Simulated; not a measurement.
# C3H11AlO2: a spread of methods and bases, part 2 of 2

Gaussian basis; the settings change from run to run. The steps go on from the part before.

**6. PBE-QIDH/def2-TZVPP**

This run has charge +1, multiplicity 2.

in.yaml

```yaml
crystal:
  periodic: [false, false, false]
  atoms:
    - {symbol: C, position_ang: [1.247850, 1.149640, -1.573441]}
    - {symbol: O, position_ang: [0.510743, 1.260803, -0.356813]}
    - {symbol: Al, position_ang: [-0.268356, -0.250992, 0.685277]}
    - {symbol: C, position_ang: [0.421285, -1.838662, -0.243641]}
    - {symbol: C, position_ang: [-2.202244, 0.062106, 0.789583]}
    - {symbol: O, position_ang: [0.719798, 0.363512, 1.996078]}
    - {symbol: H, position_ang: [1.591277, 2.136899, -1.884925]}
    - {symbol: H, position_ang: [2.094245, 0.470383, -1.459245]}
    - {symbol: H, position_ang: [0.567348, 0.751412, -2.322811]}
    - {symbol: H, position_ang: [1.066605, 1.570804, 0.379371]}
    - {symbol: H, position_ang: [0.062984, -1.919400, -1.276098]}
    - {symbol: H, position_ang: [0.091294, -2.751106, 0.265351]}
    - {symbol: H, position_ang: [1.515343, -1.875929, -0.269127]}
    - {symbol: H, position_ang: [-2.689889, -0.073468, -0.181810]}
    - {symbol: H, position_ang: [-2.687170, -0.638058, 1.478982]}
    - {symbol: H, position_ang: [-2.443703, 1.071927, 1.136276]}
    - {symbol: H, position_ang: [0.383589, 0.509830, 2.877194]}
basis:
  gaussian: {orbitals: def2-TZVPP}
total_charge: 1
magnetization: {spin_polarized: true, initial_magnetization: 1}
hamiltonian: {xc: {name: PBE-QIDH}}
```

The run is started by

```
$ dft run in.yaml --threads 4 --pin off --events-out ev --progress --plain --max-ram 11315MiB
```

The program printed, cut to the lines that bear on the results:

```text
Functional definition: PBE-QIDH
  name "PBE-QIDH"
  cite "Brémond, Sancho-García, Pérez-Jiménez & Adamo, J. Chem. Phys. 141, 031101 (2014) doi:10.1063/1.4890314"
  cite "Perdew, Burke & Ernzerhof, Phys. Rev. Lett. 77, 3865 (1996) doi:10.1103/PhysRevLett.77.3865"
[...]
2052 factors; integrals over basis functions are off by at most 1.1e-3 eV
[...]
mean field -13952.29472365 eV, -512.7373738890 hartree, gradient 6.2e-6 eV, S^2 0.784285; 2 other end points of the search recorded, 0 dependent functions left out
10 core orbitals not correlated: weight in the atoms' cores, before any rotation towards them, 1.000 or more for the frozen orbitals, at most 0.000 for the correlated occupied ones
reference -13952.29473816 eV, -512.7373744224 hartree; 19, 18 occupied and 322, 323 virtual orbitals, 2052 factors
second order -33.31233680 eV of doubles, -0.00000000 eV of singles
Total energy: -13963.39885043 eV, -513.1454430215 hartree
```

Run time: 31 s. Hardware: 4 threads of Arm Neoverse V2, shared host; peak memory 1.5 GiB.

⟨S²⟩ 0.784.

**7. wPBEh/x2c-TZVPPall**

This run has atoms shaken by 0.15 Å, high accuracy.

in.yaml

```yaml
crystal:
  periodic: [false, false, false]
  atoms:
    - {symbol: C, position_ang: [1.584314, 1.016885, -1.477299]}
    - {symbol: O, position_ang: [0.080737, 1.712974, -0.311490]}
    - {symbol: Al, position_ang: [-0.214547, -0.233700, 1.039552]}
    - {symbol: C, position_ang: [0.144532, -1.933433, -0.397295]}
    - {symbol: C, position_ang: [-2.187083, 0.167260, 0.681859]}
    - {symbol: O, position_ang: [0.864199, 0.201187, 1.957425]}
    - {symbol: H, position_ang: [1.388878, 2.276502, -1.693289]}
    - {symbol: H, position_ang: [2.143427, 0.546890, -1.531015]}
    - {symbol: H, position_ang: [0.644794, 0.562320, -2.338823]}
    - {symbol: H, position_ang: [1.126673, 1.471839, 0.305571]}
    - {symbol: H, position_ang: [0.207229, -1.898564, -0.926630]}
    - {symbol: H, position_ang: [-0.227671, -2.905381, 0.273233]}
    - {symbol: H, position_ang: [1.276571, -1.895307, -0.323914]}
    - {symbol: H, position_ang: [-2.732648, -0.171132, -0.054938]}
    - {symbol: H, position_ang: [-2.646410, -0.475139, 1.631905]}
    - {symbol: H, position_ang: [-2.513967, 1.150584, 1.155049]}
    - {symbol: H, position_ang: [0.173707, 0.620913, 3.022837]}
basis:
  gaussian: {orbitals: x2c-TZVPPall}
hamiltonian: {xc: {name: wPBEh}}
accuracy: high
```

Launched as before.

The program printed, cut to the lines that bear on the results:

```text
Functional definition: wPBEh
  name "wPBEh"
  cite "Heyd, Scuseria & Ernzerhof, J. Chem. Phys. 118, 8207 (2003) doi:10.1063/1.1564060"
  cite "Krukau, Vydrov, Izmaylov & Scuseria, J. Chem. Phys. 125, 224106 (2006) doi:10.1063/1.2404663"
  cite "Heyd & Scuseria, J. Chem. Phys. 120, 7274 (2004) doi:10.1063/1.1668634"
  cite "Ernzerhof & Perdew, J. Chem. Phys. 109, 3313 (1998) doi:10.1063/1.476928"
  cite "Perdew, Burke & Ernzerhof, Phys. Rev. Lett. 77, 3865 (1996) doi:10.1103/PhysRevLett.77.3865"
  parent pbe
[...]
6390 factors; integrals over basis functions are off by at most 1.8e-7 eV
143 factors; integrals over basis functions are off by at most 1.4e-9 eV
[...]
mean field -13956.13906359 eV, -512.8786507762 hartree, gradient 4.3e-8 eV, S^2 0.000000; 0 other end points of the search recorded, 0 dependent functions left out
reference -13956.13906880 eV, -512.8786509677 hartree; 29, 29 occupied and 322, 322 virtual orbitals, 6390 factors
Total energy: -13956.13906880 eV, -512.8786509677 hartree
Relativity: scalar
```

Wall time 44 s (4 threads of Arm Neoverse V2, shared host); peak memory 4.3 GiB.

**8. revPBE/STO-3G**

This run has charge -1, multiplicity 2, a grid of angular degree 47, D3(BJ) dispersion, high accuracy, the search for lower states set to full.

in.yaml

```yaml
crystal:
  periodic: [false, false, false]
  atoms:
    - {symbol: C, position_ang: [1.247850, 1.149640, -1.573441]}
    - {symbol: O, position_ang: [0.510743, 1.260803, -0.356813]}
    - {symbol: Al, position_ang: [-0.268356, -0.250992, 0.685277]}
    - {symbol: C, position_ang: [0.421285, -1.838662, -0.243641]}
    - {symbol: C, position_ang: [-2.202244, 0.062106, 0.789583]}
    - {symbol: O, position_ang: [0.719798, 0.363512, 1.996078]}
    - {symbol: H, position_ang: [1.591277, 2.136899, -1.884925]}
    - {symbol: H, position_ang: [2.094245, 0.470383, -1.459245]}
    - {symbol: H, position_ang: [0.567348, 0.751412, -2.322811]}
    - {symbol: H, position_ang: [1.066605, 1.570804, 0.379371]}
    - {symbol: H, position_ang: [0.062984, -1.919400, -1.276098]}
    - {symbol: H, position_ang: [0.091294, -2.751106, 0.265351]}
    - {symbol: H, position_ang: [1.515343, -1.875929, -0.269127]}
    - {symbol: H, position_ang: [-2.689889, -0.073468, -0.181810]}
    - {symbol: H, position_ang: [-2.687170, -0.638058, 1.478982]}
    - {symbol: H, position_ang: [-2.443703, 1.071927, 1.136276]}
    - {symbol: H, position_ang: [0.383589, 0.509830, 2.877194]}
basis:
  gaussian: {orbitals: STO-3G, final_grid: {core_spheres: 20, valence_spheres: 16, degree: 47}}
total_charge: -1
magnetization: {spin_polarized: true, initial_magnetization: 1}
hamiltonian: {xc: {name: revPBE}, dispersion: d3bj}
accuracy: high
scf: {lower_state_search: full}
output: {forces: true}
```

Same command.

The program printed, cut to the lines that bear on the results:

```text
Functional definition: revPBE
  name "revPBE"
  cite "Zhang & Yang, Phys. Rev. Lett. 80, 890 (1998) doi:10.1103/PhysRevLett.80.890"
  cite "Perdew, Burke & Ernzerhof, Phys. Rev. Lett. 77, 3865 (1996) doi:10.1103/PhysRevLett.77.3865"
[...]
1024 factors; integrals over basis functions are off by at most 2.8e-9 eV
[...]
mean field -13795.88038087 eV, -506.9892528135 hartree, gradient 3.5e-8 eV, S^2 0.751441; 3 other end points of the search recorded, 0 dependent functions left out
[...]
reference -13795.88038532 eV, -506.9892529769 hartree; 30, 29 occupied and 15, 16 virtual orbitals, 1024 factors
Total energy: -13796.68482641 eV, -507.0188156418 hartree
Atom 0 at     1.247850     1.149640    -1.573441 Å, force     4.369635     0.179839    -8.547693 eV/Å
Atom 1 at     0.510743     1.260803    -0.356813 Å, force    -8.337499    -1.724443     2.404109 eV/Å
[...]
Atom 7 at     2.094245     0.470383    -1.459245 Å, force     0.924047    -0.649094     0.362543 eV/Å
Atom 8 at     0.567348     0.751412    -2.322811 Å, force    -0.655315    -0.311879    -0.452814 eV/Å
Atom 9 at     1.066605     1.570804     0.379371 Å, force     3.697025     2.344877     5.538930 eV/Å
Atom 10 at     0.062984    -1.919400    -1.276098 Å, force    -0.085607     0.015526    -0.405308 eV/Å
Atom 11 at     0.091294    -2.751106     0.265351 Å, force    -0.018727    -0.977325     0.063433 eV/Å
Atom 12 at     1.515343    -1.875929    -0.269127 Å, force     0.419594     0.025844    -0.061803 eV/Å
Atom 13 at    -2.689889    -0.073468    -0.181810 Å, force    -0.259023    -0.008520    -0.385631 eV/Å
Atom 14 at    -2.687170    -0.638058     1.478982 Å, force    -0.800298    -0.297170     0.456081 eV/Å
Atom 15 at    -2.443703     1.071927     1.136276 Å, force    -0.103488     0.410527     0.144759 eV/Å
Atom 16 at     0.383589     0.509830     2.877194 Å, force    -2.521666     0.372546     5.064562 eV/Å
Dipole moment:    -0.015348     0.048810     0.089059 e Å
```

Wall time 3.6 s (4 threads of Arm Neoverse V2, shared host).

Largest force 9.602 eV/Å, ⟨S²⟩ 0.751.

**9. revPBE/pcseg-2**

Options: multiplicity 3, D4 dispersion.

in.yaml, as its differences from that of step 8:

```diff
@@ -21,8 +21,4 @@
 basis:
-  gaussian: {orbitals: STO-3G, final_grid: {core_spheres: 20, valence_spheres: 16, degree: 47}}
-total_charge: -1
-magnetization: {spin_polarized: true, initial_magnetization: 1}
-hamiltonian: {xc: {name: revPBE}, dispersion: d3bj}
-accuracy: high
-scf: {lower_state_search: full}
-output: {forces: true}
+  gaussian: {orbitals: pcseg-2}
+magnetization: {spin_polarized: true, initial_magnetization: 2}
+hamiltonian: {xc: {name: revPBE}, dispersion: d4}
```

Same command.

The program printed, cut to the lines that bear on the results:

```text
Functional definition: revPBE
  name "revPBE"
  cite "Zhang & Yang, Phys. Rev. Lett. 80, 890 (1998) doi:10.1103/PhysRevLett.80.890"
  cite "Perdew, Burke & Ernzerhof, Phys. Rev. Lett. 77, 3865 (1996) doi:10.1103/PhysRevLett.77.3865"
[...]
1620 factors; their error is unknown
[...]
mean field -13978.11028415 eV, -513.6860782389 hartree, gradient 3.4e-5 eV, S^2 2.003143; 8 other end points of the search recorded, 0 dependent functions left out
reference -13978.11037259 eV, -513.6860814892 hartree; 30, 28 occupied and 308, 310 virtual orbitals, 1620 factors
Total energy: -13979.06725776 eV, -513.7212463707 hartree
```

It took 27 s on 4 threads of Arm Neoverse V2, shared host; peak memory 0.88 GiB.

⟨S²⟩ 2.003.

**10. revPBE0/6-31++G****

Set apart from the defaults: charge +1, multiplicity 2, D4 dispersion, the search for lower states set to full.

in.yaml, as its differences from that of step 9:

```diff
@@ -21,4 +21,6 @@
 basis:
-  gaussian: {orbitals: pcseg-2}
-magnetization: {spin_polarized: true, initial_magnetization: 2}
-hamiltonian: {xc: {name: revPBE}, dispersion: d4}
+  gaussian: {orbitals: "6-31++G**"}
+total_charge: 1
+magnetization: {spin_polarized: true, initial_magnetization: 1}
+hamiltonian: {xc: {name: revPBE0}, dispersion: d4}
+scf: {lower_state_search: full}
```

Launched as before.

The program printed, cut to the lines that bear on the results:

```text
Functional definition: revPBE0
  name "revPBE0"
  cite "Zhang & Yang, Phys. Rev. Lett. 80, 890 (1998) doi:10.1103/PhysRevLett.80.890"
  cite "Adamo & Barone, J. Chem. Phys. 110, 6158 (1999) doi:10.1063/1.478522"
  cite "Perdew, Burke & Ernzerhof, Phys. Rev. Lett. 77, 3865 (1996) doi:10.1103/PhysRevLett.77.3865"
[...]
1873 factors; their error is unknown
[...]
mean field -13970.54279107 eV, -513.4079779979 hartree, gradient 7.0e-5 eV, S^2 0.760158; 8 other end points of the search recorded, 0 dependent functions left out
reference -13970.54289178 eV, -513.4079816988 hartree; 29, 28 occupied and 155, 156 virtual orbitals, 1873 factors
Total energy: -13971.18601854 eV, -513.4316161713 hartree
```

Wall time 27 s (4 threads of Arm Neoverse V2, shared host); peak memory 0.8 GiB.

⟨S²⟩ 0.760.

**11. All runs side by side**

| level | charge | multiplicity | geometry | functions | energy (eV) | time |
| --- | --- | --- | --- | --- | --- | --- |
| SVWN5/aug-cc-pVDZ | 0 | 1 | relaxed | 241 | -13909.530 | 2.1 s |
| BHLYP/cc-pVDZ | 0 | 1 | shaken | 143 | -13979.849 | 2.4 s |
| SVWN5/6-31++G** | 0 | 1 | relaxed | 184 | -13894.627 | 1.6 s |
| r2SCAN50/def2-TZVPP | 0 | 1 | relaxed | 351 | -13980.937 | 12 s |
| PBE-QIDH/def2-TZVPP | 1 | 2 | relaxed | 351 | -13963.399 | 31 s |
| wPBEh/x2c-TZVPPall | 0 | 1 | shaken | 351 | -13956.139 | 44 s |
| revPBE/STO-3G | -1 | 2 | relaxed | 45 | -13796.685 | 3.6 s |
| revPBE/pcseg-2 | 0 | 3 | relaxed | 338 | -13979.067 | 27 s |
| revPBE0/6-31++G** | 1 | 2 | relaxed | 184 | -13971.186 | 27 s |

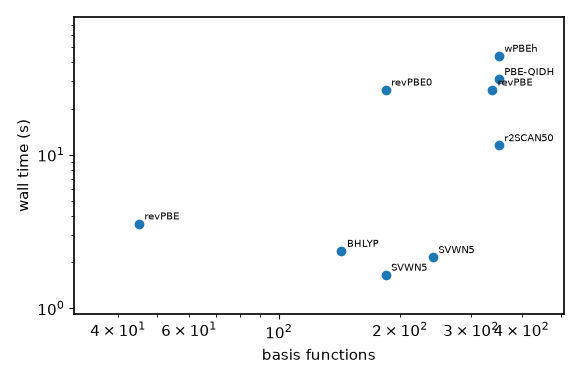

Wall time against the number of basis functions (shared host).

**12. Results**

What follows sums up all 2 parts.

| quantity | value |
| --- | --- |
| runs | 9 |
| quickest | SVWN5/6-31++G**, 1.6 s |
| slowest | wPBEh/x2c-TZVPPall, 44 s |
| spread of total energies, same state and geometry | 86.3 eV |
| dipole, same state and geometry | 2.89 to 3.17 D |

Run time spans a factor of 27, from SVWN5/6-31++G** to wPBEh/x2c-TZVPPall. The jobs differ in tasks and options as well as level. Total energies at one charge and spin differ by 86 eV between levels, so only differences within one level mean anything. Some of these runs are scalar-relativistic and others not, which shifts the totals of all-electron atoms past neon by several eV an atom and more; core potentials, where a basis has them, take the core out of the total altogether. At the PBE0-D4/def2-TZVP geometry and in the same state, the sound runs without point charges leave forces up to 0.95 eV/Å (SVWN5/6-31++G**), against 3.0 eV/Å where the atoms were moved.
